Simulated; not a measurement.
# YbP (Fm-3m): phonon-mediated transition temperature, part 2 of 2

Each step names its level of theory.

So far, log mean phonon energy ħω_log (meV): step 2 (resistivity: the database cell, unrelaxed) 19.9.

### Step 3. Electron–phonon run: finite displacements

Level of this step: DFT PBEsol, scalar-relativistic, plane waves, PAW.

Finite displacements in a supercell are the other road to force constants and couplings; here with the base functional.

Contents of input.yaml:

```yaml
crystal:
  lattice:
    - [0.0, 2.7580056337, 2.7580056337]
    - [2.7580056337, 0.0, 2.7580056337]
    - [2.7580056337, 2.7580056337, 0.0]
  atoms:
    - { symbol: Yb, position: [0.5, 0.5, 0.5] }
    - { symbol: P, position: [0.0, 0.0, 0.0] }
kpoints:
  mp_grid: { grid: [8, 8, 8] }
hamiltonian:
  xc: pbesol
scf:
  occupations: { method: methfessel_paxton, width: 0.2 }
output:
  eigenvalues: true
phonons:
  method: fd
  supercell: [2, 2, 2]
  temperatures: { t_max: 1000, t_step: 50 }
  qpath:
    path:
      - [[0.0, 0.0, 0.0], [0.5, 0.0, 0.5], [0.625, 0.25, 0.625]]
      - [[0.375, 0.375, 0.75], [0.0, 0.0, 0.0], [0.5, 0.5, 0.5], [0.5, 0.25, 0.75], [0.5, 0.0, 0.5]]
    npoints: 10
  electrical_resistivity:
    mesh: [12, 12, 12]
    temperatures: [20.0, 50.0, 80.0, 100.0, 150.0, 200.0, 273.0, 300.0, 400.0, 500.0, 600.0, 800.0]
  superconductivity: { mesh: [12, 12, 12], eliashberg_equations: false }
```

Started as:

```console
dft run input.yaml --threads 4 --pin off --max-ram 10240MiB --backend cpu --events-out ev --progress --plain --runs-dir out
```

Numbers of over 12 decimals in the logs are rounded to 6 here.

Log:

```text
[...]
Crystal: 16 atoms, lattice volume = 335.665 Å³
Basis set: ecut = 420 eV, 6567 PW (Γ), exchange–correlation on 108×108×108 points (8 copies of the dense FFT grid, shifted against one another)
Bands: 152, of which v1, the nominal top of the filled ones, is band 116 counted from 1 (115 counted from 0)
Symmetry: 384 space group operations
k-points: 8 of 64
[...]
SCF iter   1: F=—  HF=-115352.156302 eV  |F-HF|=—  |Δ(HF+E_count)|=         —  Δρ=3.85e-8  dr2=3.20e-12  ethr=1.00e-12  ⟨swp⟩=3.0  Hψ=3025  notcnv=0  defer=21
[...]
SCF iter   2: F=-115352.156302 eV  HF=-115352.156302 eV  |F-HF|=0.00e0  |Δ(HF+E_count)|=    0.00e0  S|Δr|=    0.00e0  Δρ=1.97e-8  dr2=6.61e-13  ethr=1.00e-12  ⟨swp⟩=6.9  Hψ=4164  notcnv=0
SCF 1 converged in 2 iterations: F = -115352.156302 eV  dr2 = 6.61e-13
[...]
Symmetry: 8 space group operations
k-points: 13 of 64 (time reversal used)
iter 1 solved again at ethr=1.71e-8 eV; its pass at ethr=3.10e-3 eV (dr2=3.96e-5 eV) is discarded
[...]
SCF iter  14: F=-115352.156281 eV  HF=-115352.156281 eV  |F-HF|=2.91e-11  |Δ(HF+E_count)|=  1.46e-11  S|Δr|=    0.00e0  Δρ=3.25e-8  dr2=3.64e-12  ethr=1.00e-12  ⟨swp⟩=6.8  Hψ=10282  notcnv=0
SCF 2 converged in 14 iterations: F = -115352.156281 eV  dr2 = 3.64e-12
[...]
SCF iter  12: F=-115352.156277 eV  HF=-115352.156277 eV  |F-HF|=0.00e0  |Δ(HF+E_count)|=    0.00e0  S|Δr|=    0.00e0  Δρ=4.04e-8  dr2=4.91e-12  ethr=1.00e-12  ⟨swp⟩=7.5  Hψ=11016  notcnv=0
SCF 3 converged in 12 iterations: F = -115352.156277 eV  dr2 = 4.91e-12
[...]
Crystal: 2 atoms, lattice volume = 41.958 Å³
Basis set: ecut = 420 eV, 869 PW (Γ), exchange–correlation on 54×54×54 points (8 copies of the dense FFT grid, shifted against one another)
Bands: 19, of which v1, the nominal top of the filled ones, is band 15 counted from 1 (14 counted from 0)
Symmetry: 48 space group operations
k-points: 29 of 512
[...]
SCF iter   1: F=—  HF=-14420.434207 eV  |F-HF|=—  |Δ(HF+E_count)|=         —  Δρ=1.75e-1  dr2=1.25e1  ethr=3.10e-3  ⟨swp⟩=5.3  Hψ=2692  notcnv=0
[...]
SCF iter  13: F=-14419.019538 eV  HF=-14419.019538 eV  |F-HF|=3.64e-12  |Δ(HF+E_count)|=  1.46e-11  S|Δr|=    0.00e0  Δρ=1.04e-7  dr2=2.43e-12  ethr=1.00e-12  ⟨swp⟩=3.4  Hψ=1540  notcnv=0
SCF 4 converged in 13 iterations: F = -14419.019538 eV  dr2 = 2.43e-12
NSCF: frozen V_eff on 29 k-points
[...]
SCF converged after 2 iterations
[...]
Free energy (F): -115352.156302 eV
[...]
Internal energy: -115352.903337 eV  (E = F + TS)
E sigma→0 (E₀):  -115352.343061 eV
Entropy (-TS):   0.747035 eV (46.690 meV/atom)
Fermi energy:    11.559682 eV
[...]
--- Band table (eV; the first three rows and the last of 8) ---
  k-point 0: bands = [... 112 lower, 11.9753, 11.9753, 12.0714, 12.0714, 12.0714, 12.0714, 12.0714, 12.0714, ... 32 higher]
  k-point 1: bands = [... 112 lower, 11.4355, 11.4355, 11.8741, 11.8741, 11.8741, 12.0636, 12.4126, 12.4126, ... 32 higher]
  k-point 2: bands = [... 112 lower, 11.5436, 11.5436, 11.5436, 11.5436, 11.6349, 11.6349, 11.6349, 11.6349, ... 32 higher]
  k-point 7: bands = [... 112 lower, 11.5526, 11.5526, 11.5526, 11.5526, 11.6017, 11.6017, 11.6017, 11.6017, ... 32 higher]
--- Phonons: 2 displaced members + reference (amplitude 0.0025 Å, Σ member SCF iterations 26) ---
  symmetry images taken by strict's conditions (phonons.symmetry_images: auto; settled by the scattering of the electrons by the phonons, which is asked for)
  ASR residual: 2.791e-4 → 0.000e0 eV/Å²; symmetrization residual: 1.014e-4 eV/Å²
  largest component of a force at the reference: 2.8e-28 eV/Å
  ASR residual per site (eV/Å²): 7.04e-5 2.79e-4
  Γ frequencies (cm⁻¹): 0.00 0.00 0.00 250.77 250.77 250.77
[...]
--- Electrical resistivity: potentials and phonons of a 2×2×2 supercell ---
[...]
at the Fermi level of each mesh (of a tensor a third of its trace):
[...]
12×12×12                     1.6096              4.2197    0.1447    0.1713          20.275
          6×6×6                     1.5309              3.5853    0.1159    0.1503          20.130
          3×3×3                     0.7966              1.7245    0.1186    0.7613          20.916
  resistivity on the deck's mesh, µΩ·cm:
[...]
20.00     1.3167e-2              no     1.3167e-2     1.3167e-2     1.3167e-2       2.2995e-2         1.9818e-2
     50.00     3.3091e-1              no     3.3091e-1     3.3091e-1     3.3091e-1       4.3837e-1         3.6482e-1
     80.00      1.0769e0              no      1.0769e0      1.0769e0      1.0769e0        1.3445e0          1.1105e0
    100.00      1.7661e0              no      1.7661e0      1.7661e0      1.7661e0        2.1382e0          1.7910e0
    150.00      3.7552e0              no      3.7552e0      3.7552e0      3.7552e0        4.3270e0          3.7510e0
    200.00      5.7740e0              no      5.7740e0      5.7740e0      5.7740e0        6.5321e0          5.7435e0
    273.00      8.6181e0              no      8.6181e0      8.6181e0      8.6181e0        9.6740e0          8.5547e0
    300.00      9.6479e0              no      9.6479e0      9.6479e0      9.6479e0        1.0819e1          9.5731e0
    400.00      1.3422e1              no      1.3422e1      1.3422e1      1.3422e1        1.5035e1          1.3303e1
    500.00      1.7205e1              no      1.7205e1      1.7205e1      1.7205e1        1.9265e1          1.7032e1
    600.00      2.1051e1              no      2.1051e1      2.1051e1      2.1051e1        2.3558e1          2.0813e1
    800.00      2.9078e1              no      2.9078e1      2.9078e1      2.9078e1        3.2482e1          2.8666e1
[...]
vibrations of 8 cells: unjudged by the run; compare a larger repeat
[...]
--- Superconductivity: potentials and phonons of a 2×2×2 supercell ---
[...]
mesh         λ    ħω_log (meV)  μ* declared at (meV)
       12×12×12    0.1447          20.275               24.980
          6×6×6    0.1159          20.130               24.745
          3×3×3    0.1186          20.916               25.091
  λ by the species' shares of the modes' patterns: Yb 0.0578, P 0.0869
[...]
0.08      0.000         0.000             -             -             -             -              -
      0.10      0.000         0.000             -             -             -             -              -
      0.12      0.000         0.000             -             -             -             -              -
      0.13      0.000         0.000             -             -             -             -              -
      0.14          -             -             -             -             -             -              -
      0.16          -             -             -             -             -             -              -
      0.20          -             -             -             -             -             -              -
[...]
vibrations of 8 cells: unjudged by the run; compare a larger repeat
[...]
```

It took 2.2 min on 4 threads of Arm Neoverse V1, shared host; peak memory 1.9 GiB; 8.1 min of CPU time.

This step gave:

| Item | Value |
| --- | --- |
| volume per atom | 20.98 Å³ |
| zero point energy | 0.06370 eV/cell |
| highest frequency, solved or plainly interpolated | 268.8 cm⁻¹ |
| Debye temperature (second moment) | 350 K |
| resistivity at 300 K | 9.648 μΩ cm |
| coupling constant λ | 0.1447 |
| density of states at the Fermi level | 1.61 states/eV a spin and cell |
| log mean phonon energy ħω_log | 20.27 meV |
| transport coupling constant λ_tr | 0.1713, 0.1713, 0.1713 (xx, yy, zz) |
| Drude plasma energy | 4.22, 4.22, 4.22 eV (xx, yy, zz) |
| resistivity times mean free path | 8.605, 8.605, 8.605 × 10⁻¹⁶ Ω m² (xx, yy, zz) |
| second-moment phonon energy ħω₂ | 24.98 meV |
| coupling λ by branch | 0.0216, 0.0184, 0.0165, 0.038, 0.0281, 0.0221 (branches by rank of frequency) |

An empty cell: under 1 mK by a formula, or no transition down to the floor of the Eliashberg search. Transition temperatures:

| μ* | McMillan Tc (K) | Allen–Dynes Tc (K) |
| --- | --- | --- |
| 0.08 | - | - |
| 0.1 | - | - |
| 0.12 | - | - |
| 0.13 | - | - |
| 0.14 | - | - |
| 0.16 | - | - |
| 0.2 | - | - |

### Step 4. Coupling and resistivity: r2SCAN at its own relaxed cell

The functional sets the lattice constant, the bands and the force constants.

This step: DFT r2SCAN, scalar-relativistic, plane waves, PAW.

input.yaml: that of step 3 with these lines changed.

```diff
@@ -2,5 +2,5 @@
   lattice:
-    - [0.0, 2.7580056337, 2.7580056337]
-    - [2.7580056337, 0.0, 2.7580056337]
-    - [2.7580056337, 2.7580056337, 0.0]
+    - [0.0, 2.7970880287, 2.7970880287]
+    - [2.7970880287, 0.0, 2.7970880287]
+    - [2.7970880287, 2.7970880287, 0.0]
   atoms:
@@ -11,3 +11,3 @@
 hamiltonian:
-  xc: pbesol
+  xc: r2scan
 scf:
@@ -17,4 +17,4 @@
 phonons:
-  method: fd
-  supercell: [2, 2, 2]
+  method: dfpt
+  qmesh: [2, 2, 2]
   temperatures: { t_max: 1000, t_step: 50 }
```

Log:

```text
[...]
Crystal: 2 atoms, lattice volume = 43.767 Å³
Basis set: ecut = 500 eV, 1139 PW (Γ), exchange–correlation on 150×150×150 points (125 copies of the dense FFT grid, shifted against one another)
Bands: 19, of which v1, the nominal top of the filled ones, is band 15 counted from 1 (14 counted from 0)
Symmetry: 48 space group operations
k-points: 59 of 512 (irreducible under 8 space group operations, time reversal used)
[...]
SCF iter   1: F=—  HF=-14568.466714 eV  |F-HF|=—  |Δ(HF+E_count)|=         —  Δρ=1.23e-1  dr2=7.08e0  dr2_τ=4.20e-2  ethr=3.10e-3  ⟨swp⟩=4.8  Hψ=5170  notcnv=0
[...]
SCF iter  20: F=-14567.822700 eV  HF=-14567.822700 eV  |F-HF|=1.82e-11  |Δ(HF+E_count)|=  5.46e-12  S|Δr|=    0.00e0  Δρ=1.19e-7  dr2=6.52e-12  dr2_τ=8.73e-14  ethr=1.00e-12  ⟨swp⟩=5.2  Hψ=5508  notcnv=0
SCF 1 converged in 20 iterations: F = -14567.822700 eV  dr2 = 6.52e-12
[...]
DFPT response loops at Γ: preconditioner auto → Kerker (q_TF=auto, 2.547 Å⁻¹) (partly filled bands, converged f_vac=0.000); β = 1.00, the filter's whole step (`scf.mixing.beta` (0.50) is not read by the response loops under this deck's `scf.mixing.preconditioner`; to damp them name `kerker` or `kerker_dos`, under which they read `scf.mixing.beta`, and type it under 1.00, their step now; both keys bind the ground state too); Broyden in place of MSR1
[...]
k-points: 29 of 512
SCF iter   1: F=—  HF=-14568.466559 eV  |F-HF|=—  |Δ(HF+E_count)|=         —  Δρ=1.23e-1  dr2=7.08e0  dr2_τ=4.20e-2  ethr=3.10e-3  ⟨swp⟩=4.8  Hψ=2564  notcnv=0
[...]
SCF iter  20: F=-14567.822700 eV  HF=-14567.822700 eV  |F-HF|=1.82e-12  |Δ(HF+E_count)|=  5.46e-12  S|Δr|=    0.00e0  Δρ=3.55e-8  dr2=4.88e-13  dr2_τ=2.06e-14  ethr=1.00e-12  ⟨swp⟩=2.0  Hψ=1438  notcnv=0
SCF 2 converged in 20 iterations: F = -14567.822700 eV  dr2 = 4.88e-13
[...]
SCF converged after 20 iterations
[...]
Free energy (F): -14567.822700 eV
[...]
Internal energy: -14567.912838 eV  (E = F + TS)
E sigma→0 (E₀):  -14567.845234 eV
Entropy (-TS):   0.090138 eV (45.069 meV/atom)
Fermi energy:    10.954942 eV
[...]
--- Band table (eV; the first three rows and the last of 59) ---
  k-point 0: bands = [... 11 lower, 10.7175, 12.4032, 12.4032, 12.4032, 14.1309, 14.1309, 14.1309, 15.0030]
  k-point 1: bands = [... 11 lower, 10.7200, 11.4736, 11.7877, 11.7877, 14.4908, 14.4989, 14.4989, 15.9194]
  k-point 2: bands = [... 11 lower, 10.7143, 10.8497, 11.0488, 11.0488, 14.8693, 15.3594, 15.3594, 17.7700]
  k-point 58: bands = [... 11 lower, 10.6662, 10.6867, 10.7719, 10.7907, 15.6483, 15.6483, 16.2952, 18.5475]
--- Phonons (Γ-DFPT): 2 representative perturbations + reference, on 59 of 512 k-points (Σ response iterations 22) ---
  k mesh reduced under 8 symmetry operations, with k and −k counted as one. Each operation leaves every solved perturbation unchanged. A smaller set is not considered because the functional reads the kinetic-energy density
  ASR residual: 1.328e-4 → 0.000e0 eV/Å²; symmetrization residual: 2.381e-7 eV/Å²
  ASR residual per site (eV/Å²): 1.05e-4 1.33e-4
  Γ frequencies (cm⁻¹): 0.00 0.00 0.00 244.37 244.37 244.37
--- Phonons (arbitrary-q DFPT): 3 irreducible q on the 2×2×2 mesh ---
[...]
interpolated dispersion: 62 rows × 6 modes
[...]
--- Electrical resistivity: potentials and phonons of a 2×2×2 supercell ---
[...]
at the Fermi level of each mesh (of a tensor a third of its trace):
[...]
12×12×12                     1.6535              4.2005    0.1388    0.1610          20.829
          6×6×6                     1.5148              3.5116    0.0979    0.1306          20.460
          3×3×3                     0.7740              1.3558    0.0529    0.7489          18.035
  resistivity on the deck's mesh, µΩ·cm:
[...]
20.00     1.1881e-2              no     1.1881e-2     1.1881e-2     1.1881e-2       2.1266e-2         1.8024e-2
     50.00     2.9802e-1              no     2.9802e-1     2.9802e-1     2.9802e-1       3.9619e-1         3.2433e-1
     80.00     9.9260e-1              no     9.9260e-1     9.9260e-1     9.9260e-1        1.2452e0          1.0139e0
    100.00      1.6471e0              no      1.6471e0      1.6471e0      1.6471e0        1.9967e0          1.6577e0
    150.00      3.5483e0              no      3.5483e0      3.5483e0      3.5483e0        4.0700e0          3.5251e0
    200.00      5.4757e0              no      5.4757e0      5.4757e0      5.4757e0        6.1547e0          5.4209e0
    273.00      8.1780e0              no      8.1780e0      8.1780e0      8.1780e0        9.1179e0          8.0822e0
    300.00      9.1532e0              no      9.1532e0      9.1532e0      9.1532e0        1.0197e1          9.0431e0
    400.00      1.2720e1              no      1.2720e1      1.2720e1      1.2720e1        1.4164e1          1.2556e1
    500.00      1.6306e1              no      1.6306e1      1.6306e1      1.6306e1        1.8164e1          1.6081e1
    600.00      1.9988e1              no      1.9988e1      1.9988e1      1.9988e1        2.2256e1          1.9695e1
    800.00      2.7804e1              no      2.7804e1      2.7804e1      2.7804e1        3.0904e1          2.7332e1
[...]
vibrations of 8 cells: unjudged by the run; compare a larger repeat
[...]
--- Superconductivity: potentials and phonons of a 2×2×2 supercell ---
[...]
mesh         λ    ħω_log (meV)  μ* declared at (meV)
       12×12×12    0.1388          20.829               25.275
          6×6×6    0.0979          20.460               24.878
          3×3×3    0.0529          18.035               22.330
  λ by the species' shares of the modes' patterns: Yb 0.0511, P 0.0877
[...]
0.08      0.000         0.000             -             -             -             -              -
      0.10      0.000         0.000             -             -             -             -              -
      0.12      0.000         0.000             -             -             -             -              -
      0.13          -             -             -             -             -             -              -
      0.14          -             -             -             -             -             -              -
      0.16          -             -             -             -             -             -              -
      0.20          -             -             -             -             -             -              -
[...]
vibrations of 8 cells: unjudged by the run; compare a larger repeat
[...]
```

Elapsed: 4 min, on 4 threads; peak memory 2.6 GiB.

Numbers from this step:

* volume per atom: 21.88 Å³
* zero point energy: 0.06300 eV/cell
* highest frequency, solved or plainly interpolated: 267.7 cm⁻¹
* Debye temperature (second moment): 346 K
* resistivity at 300 K: 9.153 μΩ cm
* coupling constant λ: 0.1388
* density of states at the Fermi level: 1.653 states/eV a spin and cell
* log mean phonon energy ħω_log: 20.83 meV
* transport coupling constant λ_tr: 0.161, 0.161, 0.161 (xx, yy, zz)
* Drude plasma energy: 4.201, 4.201, 4.201 eV (xx, yy, zz)
* resistivity times mean free path: 8.62, 8.62, 8.62 × 10⁻¹⁶ Ω m² (xx, yy, zz)
* second-moment phonon energy ħω₂: 25.27 meV
* coupling λ by branch: 0.0185, 0.0165, 0.0141, 0.0371, 0.0265, 0.026 (branches by rank of frequency)

An empty cell: under 1 mK by a formula, or no transition down to the floor of the Eliashberg search. Transition temperatures:

```csv
μ*,McMillan Tc (K),Allen–Dynes Tc (K)
0.08,-,-
0.1,-,-
0.12,-,-
0.13,-,-
0.14,-,-
0.16,-,-
0.2,-,-
```

The Eliashberg function α²F has structure finer than the step of the table below, so its rows give means over 2 meV, whole bins alone (the curve runs from 0.13 to 33.1 meV). Peaks (meV: height): α²F 12.3: 0.109, 29.4: 0.433, 30.5: 0.538; α²F tr 12.3: 0.135, 29.2: 0.575, 31.0: 0.569.

Eliashberg function α²F against phonon energy; means over each step:

```csv
phonon energy (meV),α²F,α²F tr
2,1.7e-4,4.2e-5
4,0.00183,9.6e-4
6,0.00420,0.00362
8,0.00773,0.00697
10,0.0301,0.0275
12,0.0489,0.0578
14,0.0370,0.0470
16,0.00649,0.0107
18,0,0
20,0,0
22,0,0
24,0,0
26,0,0
28,0.0724,0.102
30,0.425,0.484
32,0.180,0.229
```

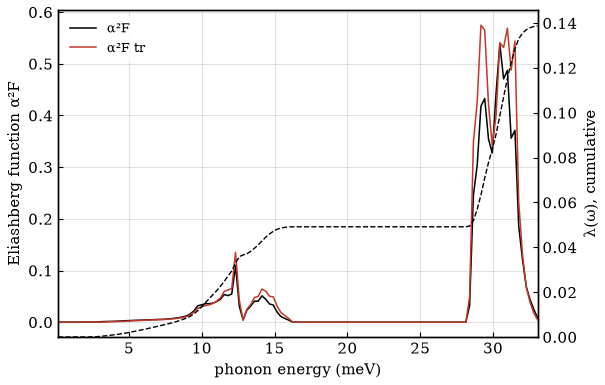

Eliashberg function α²F, plotted against phonon energy. The dashed line is the running λ.

The Eliashberg function α²F has structure finer than the step of the table below, so its rows give means over 2 meV, whole bins alone (the curve runs from 0.13 to 33.1 meV). Peaks (meV: height): α²F 12.3: 0.109, 29.4: 0.433, 30.5: 0.538; Yb 12.3: 0.105, 14.1: 0.0498, 30.5: 0.048; P 29.4: 0.415, 30.5: 0.490.

Eliashberg function α²F against phonon energy; means over each step:

| phonon energy (meV) | α²F | Yb | P |
| --- | --- | --- | --- |
| 2 | 1.7e-4 | 1.5e-4 | 2.1e-5 |
| 4 | 0.00183 | 0.00157 | 2.6e-4 |
| 6 | 0.00420 | 0.00364 | 5.6e-4 |
| 8 | 0.00773 | 0.00685 | 9.0e-4 |
| 10 | 0.0301 | 0.0274 | 0.00272 |
| 12 | 0.0489 | 0.0465 | 0.00240 |
| 14 | 0.0370 | 0.0360 | 0.00103 |
| 16 | 0.00649 | 0.00637 | 1.1e-4 |
| 18 | 0 | 0 | 0 |
| 20 | 0 | 0 | 0 |
| 22 | 0 | 0 | 0 |
| 24 | 0 | 0 | 0 |
| 26 | 0 | 0 | 0 |
| 28 | 0.0724 | 0.00152 | 0.0709 |
| 30 | 0.425 | 0.0293 | 0.396 |
| 32 | 0.180 | 0.00940 | 0.170 |

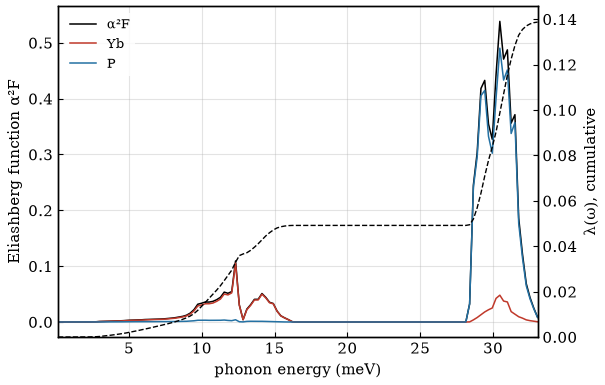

Eliashberg function α²F against phonon energy. The dashed line is the running λ.

### Step 5. What came out

```yaml
meshes: q 2×2×2, k 8×8×8, scattering 12×12×12
coupling_constant_lambda: 0.139
log_mean_phonon_energy_omega_log: 20.8 meV
```

In words: In the last run (r2SCAN, q 2×2×2, k 8×8×8, scattering 12×12×12), with λ = 0.14 and ħω_log = 20.8 meV, Tc at μ* = 0.13 is under 1 mK by the formulas. In that run Allen and Dynes's formula gives no transition above 0.05 K at μ* = 0.10 or more. By the run's own test λ is not converged in the fine mesh: it moves by 29 % between the two finest. The run's transport test calls it not converged in the mesh; ρ(300 K) moves by 12 % in the component that moves most. These meshes are coarse. Over the runs, λ takes the values 0.149, 0.145 and 0.139, in the order shown. In this family the pairing and the mass enhancement may come from spin or valence fluctuations and not from phonons. μ* is a typed number, phonons are harmonic, and spin fluctuations are left out; with λ this near or under μ*(1 + 0.62 λ), the formulas give Tc only to its order of magnitude, or none.

[Logs are printed without paths, hosts, clocks, repeated set-up lines and the standing remarks that a program may print on its own settings, such as how far it seeks lower states.]

[Hosts, paths, dates, database ids (printed as entryN), source tags and the programs' standing remarks are cut or masked in the printed files.]
